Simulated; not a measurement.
# TiSi2: candidate structures

2 trial structures of TiSi2 are relaxed, then compared.

Program: an electronic-structure code. Level of theory: DFT r2SCAN, scalar-relativistic, plane waves, PAW. These are calculated values, not measurements.

1 further run of the same task is left out (it didn't finish).

**1. The starting structure**

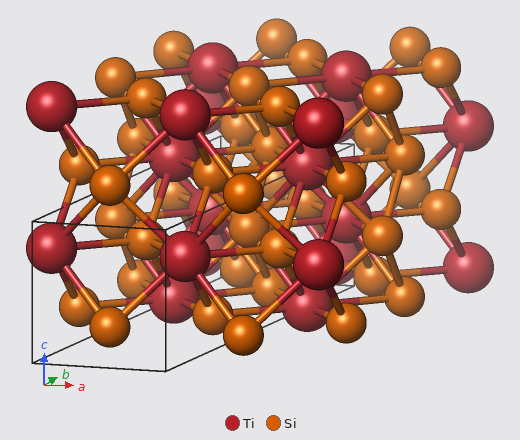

Start, viewed slightly off an axis; titanium red, silicon orange. 2×1×2 cells are drawn. The cell drawn here is the conventional one.

Coordinates:

```xyz
6
Lattice="1.7651 -6.7593 0.0000 1.7651 6.7593 0.0000 0.0000 0.0000 3.5652" Properties=species:S:1:pos:R:3 pbc="T T T"
Ti    1.7651   -5.3653    2.6739
Ti    1.7651    5.3653    0.8913
Si    1.7651   -0.7875    2.6739
Si    1.7651    0.7875    0.8913
Si    1.7651    3.3839    2.6739
Si    1.7651   -3.3839    0.8913
```

This is candidate A: structure listed in a database for this formula (Cmcm, No. 63).

**2. A first look at the start (candidate A)**

input.yaml reads:

```yaml
crystal:
  lattice:
    - [1.765105025, -6.759281535, 0.0]
    - [1.765105025, 6.759281535, 0.0]
    - [0.0, 0.0, 3.56517397]
  atoms:
    - { symbol: Ti, position: [0.89688192, 0.10311808, 0.75] }
    - { symbol: Ti, position: [0.10311808, 0.89688192, 0.25] }
    - { symbol: Si, position: [0.55825145, 0.44174855, 0.75] }
    - { symbol: Si, position: [0.44174855, 0.55825145, 0.25] }
    - { symbol: Si, position: [0.24968518, 0.75031482, 0.75] }
    - { symbol: Si, position: [0.75031482, 0.24968518, 0.25] }
basis:
  ecutwfc: 500
kpoints:
  mp_grid: { grid: [6, 6, 6] }
hamiltonian:
  xc: r2scan
scf:
  occupations: { method: gaussian, width: 0.1 }
  lower_state_search: "off"
output:
  forces: true
  stress: true
  eigenvalues: true
```

On the command line:

```sh
$ dft run input.yaml --threads 1 --pin off --max-ram 3072MiB --backend cpu --events-out ev --progress --plain --runs-dir out
```

Standard output, cut to the lines that bear on the results:

```text
[...]
SCF converged after 7 iterations
Free energy (F): -7568.320834 eV
[...]
E sigma→0 (E₀):  -7568.316511 eV
Entropy (-TS):   -0.008646 eV (-1.441 meV/atom)
Fermi energy:    13.022028 eV
[...]
--- Forces (eV/Å), atoms counted from 1 ---
  atom   1  Ti     0.00000000    -0.01626828     0.00000000
  atom   2  Ti     0.00000000     0.01626828     0.00000000
  atom   3  Si     0.00000000    -0.05606313     0.00000000
  atom   4  Si     0.00000000     0.05606313     0.00000000
  atom   5  Si     0.00000000     0.03439181     0.00000000
  atom   6  Si     0.00000000    -0.03439181     0.00000000
[...]
--- Stress (GPa, compression-positive) ---
       -0.008431       0.000000       0.000000
        0.000000      -0.051518       0.000000
        0.000000       0.000000      -0.290384
  P = ⅓ Tr σ = -0.1168 GPa (-1.168 kbar)
--- Band table (eV; the first three rows and the last of 52) ---
  k-point 0: bands = ["-46.2100", "-46.2002", "-21.5191", "-21.4667", "-21.4569", "-21.4527", "-21.4293", "-21.4266", "-0.8432", "1.5065", "3.9443", "9.5117", "9.6905", "9.8691", "10.1996", "10.3466", "10.7296", "10.7951", "10.8268", "13.4883", "13.8699", "13.9138", "13.9756", "14.4073", [...]
[...]
```

Run time: 19 s. Hardware: 1 thread of Arm Neoverse V2, shared host; peak memory 0.76 GiB.

Read-out: pressure -0.1 GPa, largest force 0.06 eV/Å, gap on this mesh none (metal). By this gap the next run takes a mesh of 12×12×10.

**3. Full relaxation (candidate A)**

input.yaml: that of step 2 with these lines changed.

```diff
@@ -15,3 +15,3 @@
 kpoints:
-  mp_grid: { grid: [6, 6, 6] }
+  mp_grid: { grid: [12, 12, 10] }
 hamiltonian:
@@ -20,3 +20,2 @@
   occupations: { method: gaussian, width: 0.1 }
-  lower_state_search: "off"
 output:
@@ -25 +24,6 @@
   eigenvalues: true
+relax:
+  adjacent_minimum: "off"
+  f_tol: 0.01
+  max_steps: 80
+  cell: { stress_tol: 0.05 }
```

On the command line:

```sh
$ dft run input.yaml --threads 1 --pin off --max-ram 3072MiB --backend cpu --events-out ev --progress --plain --runs-dir out
```

Standard output:

```text
Warning: RAYON_NUM_THREADS=1 ignored (pool sized by the plan → 1); use --threads N
Engine: dft, aarch64-unknown-linux-gnu
Pseudopotentials: kind: paw
Pseudopotential: Ti, paw, valence charge 12, recommended cutoff 500 eV (meta_gga), Ti.paw
Pseudopotential: Si, paw, valence charge 4, recommended cutoff 500 eV (meta_gga), Si.paw
Functional definition: r2SCAN
  parameter k0 = 0.174
  parameter k1 = 0.065
  parameter a1 = 4.9479
  exchange = r2scan_x(k0 = k0, k1 = k1, a1 = a1)
  correlation = r2scan_c
Crystal: 6 atoms, lattice volume = 85.071 Å³
Basis set: ecut = 500 eV, 2175 PW (Γ), exchange–correlation on 216×216×108 points (64 copies of the dense FFT grid, shifted against one another)
Bands: 26, of which v1, the nominal top of the filled ones, is band 20 counted from 1 (19 counted from 0)
Symmetry: 8 space group operations
Space group: Cmcm (ITA 63), of the structure as read, at distance tolerance 4.4e-5 Å
k-points: 258 of 1440
Non-local potential: Ti, projectors of the file, l = 0: 3, l = 1: 2, l = 2: 3, l = 3: 1
Non-local potential: Si, projectors of the file, l = 0: 2, l = 1: 2, l = 2: 2
PAW form: soft (Blöchl's): semilocal exchange-correlation on the pseudo side does not see the compensation charge
PAW frozen core: Ti, regenerated for the run's functional (the file was generated under x = pbe(κ = 0.804, μ = 0.2195149727645171), c = pbe(β = 0.06672455060314922))
PAW frozen core: Si, regenerated for the run's functional (the file was generated under x = pbe(κ = 0.804, μ = 0.2195149727645171), c = pbe(β = 0.06672455060314922))
PAW one-centre angular grid: Ti, 590 points (default); XC on 160 Gauss nodes
PAW one-centre angular grid: Si, 302 points (default); XC on 160 Gauss nodes
Initial density: superposition of atomic densities (neutral atoms: chi_scale 0, normalization atom), corrected by the library's trained network
Initial wavefunctions: pseudopotential atomic-orbital guess
Functional: x = r2scan, c = r2scan; τ floored in thin density (d = 2e-4 eV/Å³)
SCF iter   1: F=—  HF=-7568.186701 eV  |F-HF|=—  |Δ(HF+E_count)|=         —  Δρ=8.75e-3  dr2=4.57e-2  dr2_τ=5.61e-2  ethr=1.77e-3  ⟨swp⟩=6.1  Hψ=33729  notcnv=0
preconditioner: auto → Kerker (q_TF=auto, 2.406 Å⁻¹)  [metal: Δε(μ)=0.009 eV  Ē_g=6.956 eV  σ=0.100 eV  W_gap=0.05  n_scr=18 (ndim 8)  ℏωp=19.7 eV  f_vac=0.000  D(μ)=1.51/eV (n_scr^D=4)]
SCF iter   2: F=—  HF=-7568.323424 eV  |F-HF|=—  |Δ(HF+E_count)|=   1.37e-1  Δρ=4.35e-3  dr2=1.40e-2  dr2_τ=7.85e-4  ethr=1.14e-4  ⟨swp⟩=2.0  Hψ=15005  notcnv=0  defer=365
SCF iter   3: F=—  HF=-7568.324587 eV  |F-HF|=—  |Δ(HF+E_count)|=   1.16e-3  Δρ=2.49e-3  dr2=4.36e-3  dr2_τ=7.14e-5  ethr=3.51e-5  ⟨swp⟩=1.0  Hψ=6359  notcnv=0  defer=365
SCF iter   4: F=—  HF=-7568.325019 eV  |F-HF|=—  |Δ(HF+E_count)|=   4.32e-4  Δρ=2.45e-4  dr2=4.20e-5  dr2_τ=1.45e-6  ethr=1.09e-5  ⟨swp⟩=2.1  Hψ=9453  notcnv=0  defer=365
SCF iter   5: F=—  HF=-7568.324996 eV  |F-HF|=—  |Δ(HF+E_count)|=   2.25e-5  Δρ=5.19e-5  dr2=2.53e-6  dr2_τ=8.09e-8  ethr=1.05e-7  ⟨swp⟩=2.5  Hψ=10700  notcnv=0  defer=365
SCF iter   6: F=—  HF=-7568.324997 eV  |F-HF|=—  |Δ(HF+E_count)|=   7.31e-7  Δρ=1.19e-5  dr2=1.36e-7  dr2_τ=3.91e-9  ethr=6.31e-9  ⟨swp⟩=2.0  Hψ=9305  notcnv=0  defer=365
SCF iter   7: F=-7568.324997 eV  HF=-7568.324997 eV  |F-HF|=1.22e-9  |Δ(HF+E_count)|=   6.61e-8  Δρ=3.03e-6  dr2=7.26e-9  dr2_τ=4.38e-10  ethr=2.50e-10  ⟨swp⟩=8.8  Hψ=28701  notcnv=0
SCF 1 converged in 7 iterations: F = -7568.324997 eV  dr2 = 7.26e-9
relax step   1: F+E_penalty+E_count = -7568.32499717 eV  Δ(F+E_penalty+E_count) = +0.000e0 eV  max|allowed force component| = 1.877e-2 eV/Å  Δτ_max = 0.0000 Å  P = -0.160 GPa  Ω = 85.071 Å³  (7 SCF iters, dr2 threshold 1.00e-7 eV, accepted)
Crystal: 6 atoms, lattice volume = 84.946 Å³
Initial density: handed on by an earlier stage of this run
Initial wavefunctions: those handed on with the density
iter 1 solved again at ethr=1.21e-7 eV; its pass at ethr=3.10e-3 eV (dr2=4.82e-5 eV) is discarded
SCF iter   1: F=—  HF=-7568.325054 eV  |F-HF|=—  |Δ(HF+E_count)|=         —  Δρ=1.69e-4  dr2=4.67e-5  dr2_τ=5.36e-5  ethr=1.21e-7  ⟨swp⟩=2.0  Hψ=32905  notcnv=0
preconditioner: auto → Kerker (q_TF=auto, 2.406 Å⁻¹)  [metal: Δε(μ)=0.004 eV  Ē_g=6.916 eV  σ=0.100 eV  W_gap=0.02  n_scr=18 (ndim 8)  ℏωp=19.7 eV  f_vac=0.000  D(μ)=1.50/eV (n_scr^D=4)]
SCF iter   2: F=—  HF=-7568.325124 eV  |F-HF|=—  |Δ(HF+E_count)|=   7.04e-5  Δρ=7.54e-5  dr2=4.40e-6  dr2_τ=7.19e-7  ethr=1.17e-7  ⟨swp⟩=2.0  Hψ=9789  notcnv=0
SCF iter   3: F=—  HF=-7568.325124 eV  |F-HF|=—  |Δ(HF+E_count)|=   4.37e-8  Δρ=4.23e-5  dr2=1.99e-6  dr2_τ=3.21e-8  ethr=1.10e-8  ⟨swp⟩=2.6  Hψ=10286  notcnv=0
SCF iter   4: F=-7568.325125 eV  HF=-7568.325125 eV  |F-HF|=9.35e-10  |Δ(HF+E_count)|=   1.77e-8  Δρ=7.95e-6  dr2=8.11e-8  dr2_τ=3.99e-9  ethr=2.36e-10  ⟨swp⟩=3.4  Hψ=25731  notcnv=0
SCF 2 converged in 4 iterations: F = -7568.325125 eV  dr2 = 8.11e-8
relax step   2: F+E_penalty+E_count = -7568.32512451 eV  Δ(F+E_penalty+E_count) = -1.273e-4 eV  max|allowed force component| = 8.033e-3 eV/Å  Δτ_max = 0.0015 Å  P = +0.021 GPa  Ω = 84.946 Å³  energy of the carried Pulay correction = +3.047e-5 eV  (4 SCF iters, dr2 threshold 9.43e-8 eV, accepted)
Crystal: 6 atoms, lattice volume = 84.950 Å³
iter 1 solved again at ethr=1.30e-8 eV; its pass at ethr=3.10e-3 eV (dr2=5.18e-6 eV) is discarded
SCF iter   1: F=—  HF=-7568.325128 eV  |F-HF|=—  |Δ(HF+E_count)|=         —  Δρ=4.98e-5  dr2=5.21e-6  dr2_τ=9.19e-6  ethr=1.30e-8  ⟨swp⟩=2.1  Hψ=30743  notcnv=0
preconditioner: auto → Kerker (q_TF=auto, 2.406 Å⁻¹)  [metal: Δε(μ)=0.005 eV  Ē_g=6.916 eV  σ=0.100 eV  W_gap=0.03  n_scr=18 (ndim 8)  ℏωp=19.7 eV  f_vac=0.000  D(μ)=1.50/eV (n_scr^D=4)]
SCF iter   2: F=—  HF=-7568.325132 eV  |F-HF|=—  |Δ(HF+E_count)|=   4.63e-6  Δρ=2.74e-5  dr2=1.93e-6  dr2_τ=1.26e-8  ethr=1.30e-8  ⟨swp⟩=2.5  Hψ=11483  notcnv=0
SCF iter   3: F=—  HF=-7568.325132 eV  |F-HF|=—  |Δ(HF+E_count)|=   2.55e-7  Δρ=1.19e-5  dr2=2.27e-7  dr2_τ=1.27e-8  ethr=4.82e-9  ⟨swp⟩=2.2  Hψ=8758  notcnv=0
SCF iter   4: F=—  HF=-7568.325132 eV  |F-HF|=—  |Δ(HF+E_count)|=   2.28e-8  Δρ=4.21e-6  dr2=1.52e-8  dr2_τ=7.54e-10  ethr=5.67e-10  ⟨swp⟩=2.3  Hψ=9114  notcnv=0
SCF iter   5: F=-7568.325132 eV  HF=-7568.325132 eV  |F-HF|=3.37e-10  |Δ(HF+E_count)|=   1.57e-9  Δρ=2.04e-6  dr2=3.61e-9  dr2_τ=1.42e-10  ethr=2.47e-11  ⟨swp⟩=4.0  Hψ=21129  notcnv=0
SCF 3 converged in 5 iterations: F = -7568.325132 eV  dr2 = 3.61e-9
relax step   3: F+E_penalty+E_count = -7568.32513202 eV  Δ(F+E_penalty+E_count) = -7.516e-6 eV  max|allowed force component| = 1.538e-3 eV/Å  Δτ_max = 0.0004 Å  P = +0.009 GPa  Ω = 84.950 Å³  energy of the carried Pulay correction = +2.936e-5 eV  (5 SCF iters, dr2 threshold 9.87e-9 eV, accepted)
Initial wavefunctions: pseudopotential atomic-orbital guess (no wavefunctions were taken with the density)
iter 1 solved again at ethr=6.33e-8 eV; its pass at ethr=3.10e-3 eV (dr2=2.53e-5 eV) is discarded
SCF iter   1: F=—  HF=-7568.325145 eV  |F-HF|=—  |Δ(HF+E_count)|=         —  Δρ=3.01e-6  dr2=4.33e-9  dr2_τ=4.99e-9  ethr=6.33e-8  ⟨swp⟩=3.3  Hψ=50545  notcnv=0
eigensolver tolerance schedule: the retry pair's looser diagonalisation over-reported the residual by 5848.47 of it (diagonalisation noise at 0.14 of the residual, at the tolerance the schedule requests for it); recorded, not acted on — ethr = c·dr2/N_el stays at c = 1.0e-1
preconditioner: auto → Kerker (q_TF=auto, 2.406 Å⁻¹)  [metal: Δε(μ)=0.005 eV  Ē_g=6.917 eV  σ=0.100 eV  W_gap=0.03  n_scr=18 (ndim 8)  ℏωp=19.7 eV  f_vac=0.000  D(μ)=1.50/eV (n_scr^D=4)]
SCF iter   2: F=—  HF=-7568.325104 eV  |F-HF|=—  |Δ(HF+E_count)|=   4.11e-5  Δρ=1.72e-6  dr2=1.77e-9  dr2_τ=2.26e-10  ethr=1.08e-11  ⟨swp⟩=3.0  Hψ=13733  notcnv=0
SCF iter   3: F=—  HF=-7568.325104 eV  |F-HF|=—  |Δ(HF+E_count)|=  8.79e-10  Δρ=5.76e-7  dr2=4.86e-10  dr2_τ=2.87e-11  ethr=4.43e-12  ⟨swp⟩=2.4  Hψ=9685  notcnv=0
SCF iter   4: F=-7568.325104 eV  HF=-7568.325104 eV  |F-HF|=4.55e-12  |Δ(HF+E_count)|=  2.18e-11  Δρ=2.35e-7  dr2=4.84e-11  dr2_τ=3.06e-12  ethr=1.00e-12  ⟨swp⟩=3.5  Hψ=27093  notcnv=0
SCF 4 converged in 4 iterations: F = -7568.325104 eV  dr2 = 4.84e-11
relax step   4: F+E_penalty+E_count = -7568.32510414 eV  Δ(F+E_penalty+E_count) = +2.788e-5 eV  max|allowed force component| = 1.537e-3 eV/Å  Δτ_max = 0.0000 Å  P = +0.009 GPa  Ω = 84.950 Å³  stress off target by 1.39e-2 GPa  SCF on the basis re-selected at this cell (its energy is not comparable with the rows above)  (4 SCF iters)
basis re-selected at this cell: Δ(F+E_penalty+E_count) = +2.788e-5 eV, ΔP = -0.000 GPa vs the last step (what re-selecting the basis moved, of the pressure what is left beyond the Pulay correction that the steps carried, after the strain that the cell walked since its last selection, with what the two solves' SCF thresholds leave and, on support functions, any second-order correction that the steps lacked; it is no measure of the basis error at this ecutwfc). This SCF's stress stands 1.39e-2 GPa from its target on what of the cell is left free (relax.cell.stress_tol is 5.00e-2 GPa) and its largest allowed force component is 1.54e-3 eV/Å (relax.f_tol is 1.00e-2 eV/Å): within both
SCF converged after 4 iterations
Free energy (F): -7568.325104 eV
Harris-Foulkes:  -7568.325104 eV  (|F-HF|=4.55e-12)
Internal energy: -7568.317619 eV  (E = F + TS)
E sigma→0 (E₀):  -7568.321362 eV
Entropy (-TS):   -0.007485 eV (-1.247 meV/atom)
Fermi energy:    13.045777 eV
--- Per-component energies (eV) ---
  E_band       = -254.257445
  E_kinetic    = 721.493458
  E_local      = -2059.332814  (includes V_loc(G=0)·N_el)
  E_nonlocal   = 113.416620
  E_hartree    = 895.914159
  E_xc         = -399.387971
  E_vxc        = -476.474541  (∫ρ·V_xc dr)
  E_paw        = -4192.417251  (= ΣΔE_a)
  E_vpaw       = -372.093933  (= ΣTr[D̂ρ^β])
  E_aug_tail   = 0.000216  (compensation charges beyond the density's cutoff)
  E_vtau       = 26.905191  (kinetic-family band-sum trace: ∫τ·v_τ [+ j·A + Jᵃ·Aᵃ] dr)
  E_ewald      = -2647.191389
  E_core_change = -0.812646  (= ΣΔE_core)
  E_smearing   = -0.007485  (= −TS)
  E_closure    = -0.000000  (closes the sum)
  Σ components = -7568.325104   (vs F -7568.325104, Δ=0.00e0)
--- Forces (eV/Å), atoms counted from 1 ---
  atom   1  Ti     0.00000000     0.00075239     0.00000000
  atom   2  Ti     0.00000000    -0.00075239     0.00000000
  atom   3  Si     0.00000000    -0.00153689     0.00000000
  atom   4  Si     0.00000000     0.00153689     0.00000000
  atom   5  Si     0.00000000    -0.00063560     0.00000000
  atom   6  Si     0.00000000     0.00063560     0.00000000
  max |Σ_I F_I| component: 1.08e-19 eV/Å
--- Stress (GPa, compression-positive) ---
        0.013923       0.000000       0.000000
        0.000000       0.004261       0.000000
        0.000000       0.000000       0.008254
  P = ⅓ Tr σ = 0.0088 GPa (0.088 kbar)
--- Band table (eV; the first three rows and the last of 258) ---
  k-point 0: bands = ["-46.1864", "-46.1765", "-21.4936", "-21.4418", "-21.4381", "-21.4277", "-21.4103", "-21.4005", "-0.8317", "1.5319", "3.9524", "9.5263", "9.7039", "9.8831", "10.2304", "10.3642", "10.7574", "10.8118", "10.8517", "13.5097", "13.8913", "13.9477", "13.9962", "14.4224", "14.5896", "15.2430"]
  k-point 1: bands = ["-46.1858", "-46.1764", "-21.4919", "-21.4460", "-21.4408", "-21.4274", "-21.4163", "-21.3999", "-0.7060", "1.6378", "4.0668", "8.2047", "9.2263", "9.9541", "10.3282", "10.7482", "10.8250", "10.8378", "11.2192", "13.2489", "13.5902", "13.8143", "14.3293", "14.8454", "14.9488", "15.2830"]
  k-point 2: bands = ["-46.1841", "-46.1761", "-21.4885", "-21.4647", "-21.4382", "-21.4302", "-21.4268", "-21.4009", "-0.3319", "1.9548", "4.3701", "6.6755", "7.9168", "10.0216", "10.1465", "10.7116", "10.9646", "11.0276", "12.1293", "12.7854", "13.3246", "13.5174", "14.6992", "14.8320", "15.2827", "15.3656"]
  k-point 257: bands = ["-46.1775", "-46.1775", "-21.5090", "-21.5090", "-21.4284", "-21.4284", "-21.4223", "-21.4223", "2.5970", "2.5970", "3.2061", "3.2061", "9.2097", "9.2097", "9.4416", "9.4416", "10.8258", "10.8258", "12.0870", "12.0870", "13.6185", "13.6185", "14.9225", "14.9225", "15.6849", "15.6849"]
--- Relaxed structure (3 steps of the walk, 3 accepted, 1 SCFs on fresh bases) ---
  F+E_penalty+E_count = -7568.32510414 eV   max|allowed force component| = 1.537e-3 eV/Å   (the final SCF, on the basis selected at the relaxed cell)
  cell:  # Å, volume = 84.9505 Å³
    - [1.7644305864792276, -6.754287263270229, 0.0]
    - [1.7644305864792276, 6.754287263270229, 0.0]
    - [0.0, 0.0, 3.5641158626585003]
  atoms:
    - { symbol: Ti, position: [0.8968922416854576, 0.10310775831454244, 0.7499999999999999] }
    - { symbol: Ti, position: [0.10310775831454244, 0.8968922416854576, 0.24999999999999997] }
    - { symbol: Si, position: [0.5583917194525878, 0.4416082805474122, 0.7499999999999999] }
    - { symbol: Si, position: [0.4416082805474122, 0.5583917194525878, 0.24999999999999997] }
    - { symbol: Si, position: [0.2497647416155484, 0.7502352583844518, 0.7499999999999999] }
    - { symbol: Si, position: [0.7502352583844518, 0.2497647416155484, 0.24999999999999997] }
```

Run time: 4.6 min. Hardware: 1 thread of Arm Neoverse V2, shared host; peak memory 1.1 GiB.

Step by step:

| step | E - E(step 1) (eV/cell) | largest force component (eV/Å) | pressure (GPa) | volume (Å³) |
| --- | --- | --- | --- | --- |
| 1 | 0.0000 | 0.0188 | -0.16 | 85.07 |
| 2 | -0.0001 | 0.0080 | 0.02 | 84.95 |
| 3 | -0.0001 | 0.0015 | 0.01 | 84.95 |
| 4 | -0.0001 | 0.0015 | 0.01 | 84.95 |

Step 1 is the start. Step 4 repeats the geometry before it on a plane-wave basis chosen anew for that cell, so its energy need not be comparable with the rows above.

Lengths and angles in the start's conventional setting:

|  | before | after | change |
| --- | --- | --- | --- |
| a (Å) | 3.530 | 3.529 | 0.0 % |
| b (Å) | 13.519 | 13.509 | -0.1 % |
| c (Å) | 3.565 | 3.564 | 0.0 % |
| volume (Å³/atom) | 14.18 | 14.16 | -0.1 % |
| shortest distance (Å) | 2.379 | 2.380 | +0.1 % |
| space group (0.01 Å) | Cmcm | Cmcm | same |

Forces and stress were held to the start's 8 operations: a distortion of lower symmetry was not tested.

**4. Variant: ecutwfc 700 eV**

input.yaml reads:

```yaml
crystal:
  lattice:
    - [1.7644305865, -6.7542872633, 0.0]
    - [1.7644305865, 6.7542872633, 0.0]
    - [0.0, 0.0, 3.5641158627]
  atoms:
    - { symbol: Ti, position: [0.8968922417, 0.1031077583, 0.75] }
    - { symbol: Ti, position: [0.1031077583, 0.8968922417, 0.25] }
    - { symbol: Si, position: [0.5583917195, 0.4416082805, 0.75] }
    - { symbol: Si, position: [0.4416082805, 0.5583917195, 0.25] }
    - { symbol: Si, position: [0.2497647416, 0.7502352584, 0.75] }
    - { symbol: Si, position: [0.7502352584, 0.2497647416, 0.25] }
basis:
  ecutwfc: "700 eV"
kpoints:
  mp_grid: { grid: [12, 12, 10] }
hamiltonian:
  xc: r2scan
scf:
  occupations: { method: gaussian, width: 0.1 }
output:
  forces: true
  eigenvalues: true
  stress: true
```

On the command line:

```sh
$ dft run input.yaml --threads 1 --pin off --max-ram 3072MiB --backend cpu --events-out ev --progress --plain --runs-dir out
```

Standard output, cut to the lines that bear on the results:

```text
Warning: RAYON_NUM_THREADS=1 ignored (pool sized by the plan → 1); use --threads N
[...]
[... 4 set-up lines as earlier in the session ...]
[...]
Crystal: 6 atoms, lattice volume = 84.950 Å³
[...]
  atom   3  Si     0.00000000    -0.00103253     0.00000000
  atom   4  Si     0.00000000     0.00103253     0.00000000
  atom   5  Si     0.00000000    -0.00059372     0.00000000
  atom   6  Si     0.00000000     0.00059372     0.00000000
[...]
--- Stress (GPa, compression-positive) ---
        0.020316       0.000000       0.000000
        0.000000       0.018868       0.000000
        0.000000       0.000000       0.014219
  P = ⅓ Tr σ = 0.0178 GPa (0.178 kbar)
--- Band table (eV; the first three rows and the last of 258) ---
[... band rows left out ...]
[...]
```

Run time: 1.8 min. Hardware: 1 thread of Arm Neoverse V2, shared host; peak memory 1.5 GiB.

| run | ending | energy change | pressure (GPa) | gap (eV) | force (eV/Å) | cycles | time |
| --- | --- | --- | --- | --- | --- | --- | --- |
| step 3 | converged | 0 | 0.0 | 0.00 | 0.00 | - | 4.6 min |
| variant | converged | -1.2 meV/atom | 0.0 | 0.00 | 0.00 | 7 | 1.8 min |

Changing the cutoff moves the energy by -1.2 meV/atom. More plane waves (700 against 500 eV) lower the energy, so the reference carries about that much basis error.

**5. Candidate B: cubic Laves (C15) type (Fd-3m, No. 227)**

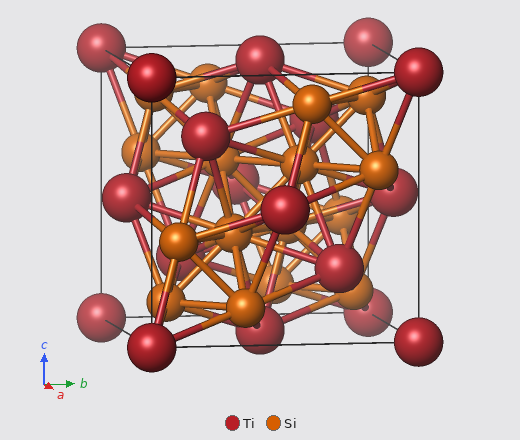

The start of candidate B, seen slightly off an axis (titanium red, silicon orange); 1×1×1 cells, with atoms on the faces drawn twice.

```cif
data_structure
_symmetry_space_group_name_H-M 'Fd-3m:1'
_symmetry_Int_Tables_number 227
_cell_length_a 6.9939
_cell_length_b 6.9939
_cell_length_c 6.9939
_cell_angle_alpha 90.000
_cell_angle_beta 90.000
_cell_angle_gamma 90.000
_cell_volume 342.11
loop_
_atom_site_label
_atom_site_type_symbol
_atom_site_symmetry_multiplicity
_atom_site_Wyckoff_symbol
_atom_site_fract_x
_atom_site_fract_y
_atom_site_fract_z
_atom_site_occupancy
Ti1 Ti 8 b 0.00000 0.00000 0.50000 1
Si1 Si 16 c 0.12500 0.12500 0.12500 1
```

[end of part 1 of 3]
